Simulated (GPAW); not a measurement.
**KBr: what the settings do to the optical spectrum**

Aim: to see which settings the spectrum of KBr depends on, and what each costs.

Main program and level: GPAW 26.7.0; DFT, LDA, plane-wave PAW (GPAW data sets), scalar-relativistic, RPA, optical limit.

## (1) Set-up

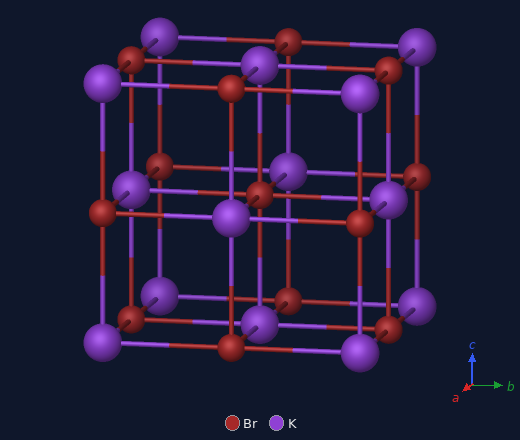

The starting structure, seen slightly off an axis (bromine red, potassium purple). This picture shows the conventional cell, with its axes. Some periodic images of atoms are drawn too.

Structure file:

```
Br K
1.0
     0.00000    3.30000    3.30000
     3.30000    0.00000    3.30000
     3.30000    3.30000    0.00000
Br K
1 1
Direct
  0.50000 0.50000 0.50000
  0.00000 0.00000 0.00000
```

## (2) Ground state

First the ground state: is it a metal or has it a gap?

This step: DFT, LDA, plane-wave PAW (GPAW data sets), scalar-relativistic, ground state (GPAW 26.7.0).

File gs.py:

```python
from ase import Atoms
from ase.dft.bandgap import bandgap
from gpaw import GPAW, PW, FermiDirac

atoms = Atoms(['Br', 'K'],
              cell=[[0.000000000000, 3.300000000000, 3.300000000000],
                    [3.300000000000, 0.000000000000, 3.300000000000],
                    [3.300000000000, 3.300000000000, 0.000000000000]],
              scaled_positions=[[0.500000000000, 0.500000000000, 0.500000000000],
                                [0.000000000000, 0.000000000000, 0.000000000000]],
              pbc=[True, True, True])
atoms.calc = GPAW(mode=PW(450), xc='LDA', kpts={'size': (6, 6, 6), 'gamma': True},
                  occupations=FermiDirac(0.05), maxiter=150, txt='gs.txt')
print('energy (eV)', atoms.get_potential_energy())
print('Fermi level (eV)', atoms.calc.get_fermi_level())
print('valence electrons', atoms.calc.get_number_of_electrons())
print('gap (eV)', bandgap(atoms.calc, output=None)[0])
print('direct gap (eV)', bandgap(atoms.calc, direct=True, output=None)[0])
atoms.calc.write('gs.gpw')
```

Started as:

```sh
> OMP_NUM_THREADS=1 python gs.py
```

Numbers of over 12 decimals in the logs are rounded to 6 here.

The program printed:

```text
__  _  _
 | _ |_)|_||  |
 |__||  | ||/\| - 26.7.0

Versions:
  Python: 3.12.14
  ASE:    3.29.0
  Numpy:  2.5.5
  Scipy:  1.18.1
  Libxc:  7.0.0

Input parameters:
  mode=PW(ecut=450.000000),
  kpts=MonkhorstPack(size=(6, 6, 6), gamma=True),
  maxiter=150,
  occupations=Occupations(name='fermi-dirac', width=0.05, fixmagmom=False),
  xc=XC(name='LDA')

Diagonalizing LCAO Hamiltonian
Converting LCAO to pw mode

[...]
|          1 |       -12.833 |     2.000 |
|          2 |       -11.622 |     2.000 |
[...]
|          7 |        -0.480 |     2.000 |
|          8 |         3.557 |     0.000 |

Gap: 4.037 eV
Transition (v -> c):
  (s=0, k=0, n=7, [0.00, 0.00, 0.00]) -> (s=0, k=0, n=8, [0.00, 0.00, 0.00])
No difference between direct/indirect transitions

--- standard output ---
energy (eV) -6.981031
Fermi level (eV) 1.256359
valence electrons 16.0
gap (eV) 4.037363
direct gap (eV) 4.037363
[key lines of the parts left out:]
Converged in 8 steps
Free energy:      -6.981031
dipole moment: (-23.977906, -23.977906, -23.977906)  # |e|*Ang
```

Elapsed: 6.6 s, on 1 thread of Arm Neoverse V1, shared host; peak memory 0.13 GiB.

Read-outs, printed or worked out from the files:

- energy: -6.981 eV
- Fermi energy: 1.256 eV
- gap on the k-mesh: 4.037 eV
- direct gap on the mesh: 4.037 eV
- electrons: 16

There is a gap, 4.04 eV on this mesh (points off the mesh can give less), so no carriers' term is needed.

## (3) Bands for the response

At the fixed density, many empty bands are solved on the mesh of the response, since the spectrum sums over them.

This step: DFT, LDA, plane-wave PAW (GPAW data sets), scalar-relativistic, bands at fixed density (GPAW 26.7.0).

File nscf.py:

```python
from ase.dft.bandgap import bandgap
from gpaw import GPAW, FermiDirac

calc = GPAW('gs.gpw').fixed_density(kpts={'size': (16, 16, 16), 'gamma': True}, nbands=49, convergence={'bands': 43},
                                    occupations=FermiDirac(0.001), txt='nscf.txt')
print('gap (eV)', bandgap(calc, output=None)[0])
print('direct gap (eV)', bandgap(calc, direct=True, output=None)[0])
print('top band over the Fermi level (eV)', min(calc.get_eigenvalues(kpt=k)[42] for k in range(len(calc.get_ibz_k_points()))) - calc.get_fermi_level())
calc.write('full.gpw', mode='all')
```

Started as:

```sh
> OMP_NUM_THREADS=1 python nscf.py
```

The program printed:

```text
Diagonalizing LCAO Hamiltonian
Converting LCAO to pw mode
convergence criteria:
- Maximum integral of absolute [eigenst]ate change: 4e-08 eV^2 / valence electron
maximum number of iterations: 150

SCF iterations
|iter     |      energy | eigst |  dens |
|iter:   1||             | +3.77 |       |
|iter:   2||             | +2.45 |       |
|iter:   3||             | +1.38 |       |
[...]
|iter:  13||             | -6.68 |       |
|iter:  14||             | -7.08 |       |
|iter:  15||             | -7.47c|       |
SCF steps: 15
  __  _  _
 | _ |_)|_||  |
 |__||  | ||/\| - 26.7.0

Versions:
  Python: 3.12.14
  ASE:    3.29.0
  Numpy:  2.5.5
  Scipy:  1.18.1
  Libxc:  7.0.0

Input parameters:
  mode=PW(ecut=450.000000),
  convergence={'bands': 43},
  gpts=array([24, 24, 24]),
  kpts=MonkhorstPack(size=(16, 16, 16), gamma=True),
  maxiter=150,
  nbands=49,
  occupations=Occupations(name='fermi-dirac', width=0.001, fixmagmom=False),
  parallel={},
  xc=XC(name='LDA')

--- standard output ---
gap (eV) 4.037363
direct gap (eV) 4.037363
top band over the Fermi level (eV) 29.882015
```

The job ended after 5.2 min (1 thread; peak memory 0.36 GiB).

## (4) Dielectric function, RPA

Transitions between filled and empty bands, summed over the zone, give the optical response, so mesh, band count and broadening shape it.

The induced potential is part of this response.

This step: DFT, LDA, plane-wave PAW (GPAW data sets), scalar-relativistic, RPA, optical limit (GPAW 26.7.0).

File df.py:

```python
from gpaw.response.df import DielectricFunction

df = DielectricFunction('full.gpw', frequencies={'type': 'nonlinear', 'domega0': 0.03, 'omega2': 8},
                        ecut=50,
                        eta=0.1,
                        nbands=43,
                        txt='df.txt')
for direction in ['x']:
    df.get_dielectric_function(xc='RPA', direction=direction, filename=f'df_{direction}.csv')
```

Started as:

```sh
> OMP_NUM_THREADS=1 python df.py
```

The program printed:

```text
Using integrator: PointIntegrator
NonLinearFrequencyDescriptor(from 0.000 to 62.602 eV, 493 points)
Nonperiodic BCs:  [False False False]
Using integrator: PointIntegrator
NonLinearFrequencyDescriptor(from 0.000 to 62.602 eV, 493 points)
Nonperiodic BCs:  [False False False]

Calculating chi0 body with:
    Ground state adapter containing:
    Number of spins: 1
    Number of kpoints: 4096
    Number of irreducible kpoints: 145
    Number of completely occupied states: 8
    Number of partially occupied states: 8

    Linear response parametrization:
    q_c: [0.0, 0.0, 0.0]
[...]
Calculating chi0 optical extensions with:
    Ground state adapter containing:
    Number of spins: 1
    Number of kpoints: 4096
    Number of irreducible kpoints: 145
    Number of completely occupied states: 8
    Number of partially occupied states: 8

    Linear response parametrization:
    Number of frequency points: 493
    Planewave cutoff: 50.0
    Number of bands: 43
    Number of planewaves: 59
    Broadening (eta): 0.1
Integrating chi0 head and wings.

Symmetries of q_c:
    Direct symmetries (Uq -> q): 48
    Indirect symmetries (TUq -> q): 0
In total 48 allowed symmetries.

145 groups of equivalent kpoints. 96.4599609375% reduction.

Integral kind: spectral function wings
```

Run time: 38 s. Hardware: 1 thread; peak memory 0.3 GiB.

Read-outs, printed or worked out from the files:

| Item | Value |
| --- | --- |
| electronic dielectric constant ε∞, mean over x, y and z (by symmetry where fewer were run) | 2.473 |
| main peak of Im epsilon, first axis | 6.987 eV |

The Im ε, E ∥ x has structure finer than the step of the table below, so its rows give means over 1 eV, whole bins alone (the curve runs from 0 to 19.9 eV). Peaks (eV: height): 7.0: 3.16, 9.7: 2.56, 16.2: 1.31.

Values under the direct gap are tails of Lorentzian lines. Table of Im ε, E ∥ x by photon energy; means over each step:

| photon energy (eV) | Im ε, E ∥ x |
| --- | --- |
| 1 | 0.00475 |
| 2 | 0.0113 |
| 3 | 0.0251 |
| 4 | 0.213 |
| 5 | 0.722 |
| 6 | 1.52 |
| 7 | 2.83 |
| 8 | 1.56 |
| 9 | 1.97 |
| 10 | 2.42 |
| 11 | 1.48 |
| 12 | 0.905 |
| 13 | 0.435 |
| 14 | 0.246 |
| 15 | 0.655 |
| 16 | 0.997 |
| 17 | 0.677 |
| 18 | 0.699 |
| 19 | 0.811 |

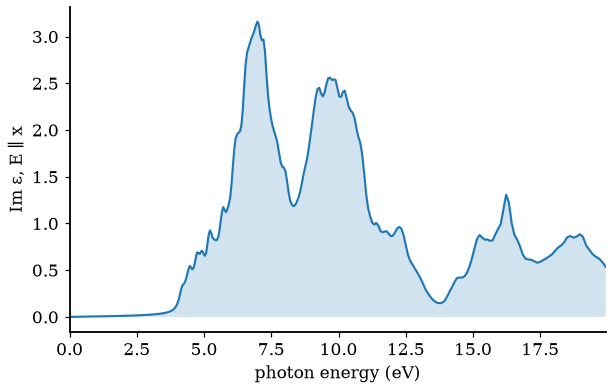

Im ε, E ∥ x against photon energy.

## (5) Coarser mesh, 8×8×8

A change of the response mesh tests the sum over the zone.

This step: DFT, LDA, plane-wave PAW (GPAW data sets), scalar-relativistic, bands at fixed density (GPAW 26.7.0).

Edit nscf.py of step 3 so:

```diff
@@ -3,3 +3,3 @@
 
-calc = GPAW('gs.gpw').fixed_density(kpts={'size': (16, 16, 16), 'gamma': True}, nbands=49, convergence={'bands': 43},
+calc = GPAW('gs.gpw').fixed_density(kpts={'size': (8, 8, 8), 'gamma': True}, nbands=49, convergence={'bands': 43},
                                     occupations=FermiDirac(0.001), txt='nscf.txt')
```

Started as:

```sh
> OMP_NUM_THREADS=1 python nscf.py
```

The program printed:

```text
Diagonalizing LCAO Hamiltonian
Converting LCAO to pw mode
convergence criteria:
- Maximum integral of absolute [eigenst]ate change: 4e-08 eV^2 / valence electron
maximum number of iterations: 150

SCF iterations
|iter     |      energy | eigst |  dens |
|iter:   1||             | +3.77 |       |
|iter:   2||             | +2.46 |       |
|iter:   3||             | +1.38 |       |
[...]
|iter:  18||             | -7.15 |       |
|iter:  19||             | -7.34 |       |
|iter:  20||             | -7.48c|       |
SCF steps: 20
  __  _  _
 | _ |_)|_||  |
 |__||  | ||/\| - 26.7.0

Versions:
  Python: 3.12.14
  ASE:    3.29.0
  Numpy:  2.5.5
  Scipy:  1.18.1
  Libxc:  7.0.0

Input parameters:
  mode=PW(ecut=450.000000),
  convergence={'bands': 43},
  gpts=array([24, 24, 24]),
  kpts=MonkhorstPack(size=(8, 8, 8), gamma=True),
  maxiter=150,
  nbands=49,
  occupations=Occupations(name='fermi-dirac', width=0.001, fixmagmom=False),
  parallel={},
  xc=XC(name='LDA')

--- standard output ---
gap (eV) 4.037363
direct gap (eV) 4.037363
top band over the Fermi level (eV) 29.882015
```

Elapsed: 77 s, on 1 thread; peak memory 0.19 GiB.

Against step 3 (now k-mesh 8×8×8), the gap on the k-mesh stays at 4.04 eV.

## (6) Dielectric function on the coarser mesh, 8×8×8

The spectrum is a sum over the zone, so the mesh is the first thing to converge.

This step: DFT, LDA, plane-wave PAW (GPAW data sets), scalar-relativistic, RPA, optical limit (GPAW 26.7.0).

df.py is that of step 4.

Started as:

```sh
> OMP_NUM_THREADS=1 python df.py
```

The program printed:

```text
Using integrator: PointIntegrator
NonLinearFrequencyDescriptor(from 0.000 to 62.602 eV, 493 points)
Nonperiodic BCs:  [False False False]
Using integrator: PointIntegrator
NonLinearFrequencyDescriptor(from 0.000 to 62.602 eV, 493 points)
Nonperiodic BCs:  [False False False]

Calculating chi0 body with:
    Ground state adapter containing:
    Number of spins: 1
    Number of kpoints: 512
    Number of irreducible kpoints: 29
    Number of completely occupied states: 8
    Number of partially occupied states: 8

    Linear response parametrization:
    q_c: [0.0, 0.0, 0.0]
[...]
Calculating chi0 optical extensions with:
    Ground state adapter containing:
    Number of spins: 1
    Number of kpoints: 512
    Number of irreducible kpoints: 29
    Number of completely occupied states: 8
    Number of partially occupied states: 8

    Linear response parametrization:
    Number of frequency points: 493
    Planewave cutoff: 50.0
    Number of bands: 43
    Number of planewaves: 59
    Broadening (eta): 0.1
Integrating chi0 head and wings.

Symmetries of q_c:
    Direct symmetries (Uq -> q): 48
    Indirect symmetries (TUq -> q): 0
In total 48 allowed symmetries.

29 groups of equivalent kpoints. 94.3359375% reduction.

Integral kind: spectral function wings
```

Wall time 10 s (1 thread); peak memory 0.28 GiB.

Read-outs, printed or worked out from the files:

```
main peak of Im epsilon, first axis                       : 6.910 eV
centre of weight of the strongest loss peak in the window : 12.32 eV
```

The Im ε has structure finer than the step of the table below, so its rows give means over 1 eV, whole bins alone (the curve runs from 0 to 19.9 eV). Peaks (eV: height): base run 7.0: 3.16, 9.7: 2.56, 16.2: 1.31; dielectric function on the coarser mesh, 8×8×8 4.6: 0.919, 5.4: 1.44, 6.3: 2.50, 6.9: 3.39, 9.9: 2.82, 16.1: 1.33, 18.9: 0.992.

The runs together. Im ε against photon energy; means over each step:

| photon energy (eV) | base run | dielectric function on the coarser mesh, 8×8×8 |
| --- | --- | --- |
| 1 | 0.00475 | 0.00476 |
| 2 | 0.0113 | 0.0113 |
| 3 | 0.0251 | 0.0252 |
| 4 | 0.213 | 0.199 |
| 5 | 0.722 | 0.793 |
| 6 | 1.52 | 1.50 |
| 7 | 2.83 | 2.81 |
| 8 | 1.56 | 1.55 |
| 9 | 1.97 | 1.96 |
| 10 | 2.42 | 2.43 |
| 11 | 1.48 | 1.48 |
| 12 | 0.905 | 0.906 |
| 13 | 0.435 | 0.438 |
| 14 | 0.246 | 0.251 |
| 15 | 0.655 | 0.654 |
| 16 | 0.997 | 0.964 |
| 17 | 0.677 | 0.706 |
| 18 | 0.699 | 0.695 |
| 19 | 0.811 | 0.808 |

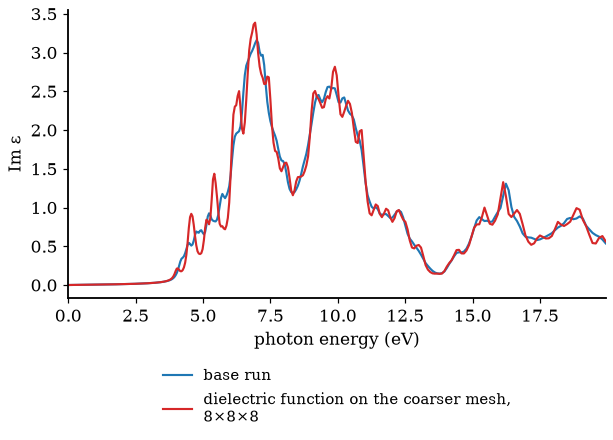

Im ε, plotted against photon energy.

ε∞ stays at 2.47 and the main peak goes from 6.99 to 6.91 eV, in 25 % of the base run's time with the bands' step included (this step alone took 10 s, against 38 s).

## (7) Results

- electronic dielectric constant ε∞, mean over x, y and z (by symmetry where fewer were run) (RPA): 2.47
- main peak of Im epsilon, first axis: 6.99 eV

**Reading.** ε∞ changes by under 1 % in “dielectric function on the coarser mesh, 8×8×8”. On the mesh the gap is 4.04 eV and the least direct gap 4.04 eV. Excitons and phonon-assisted transitions are missing; LDA gaps are as a rule too small, which pulls the onset down and ε∞ up. The sum runs over mesh points, so small or evenly spaced maxima can still be ripples of the mesh.

[Machine, clock and banner lines and Python warnings are left out of the logs.]

[Logs are printed without paths, hosts, clocks, repeated set-up lines and the standing remarks that a program may print on its own settings, such as how far it seeks lower states.]

[Hosts, paths, dates, database ids (printed as entryN), source tags and the programs' standing remarks are cut or masked in the printed files.]
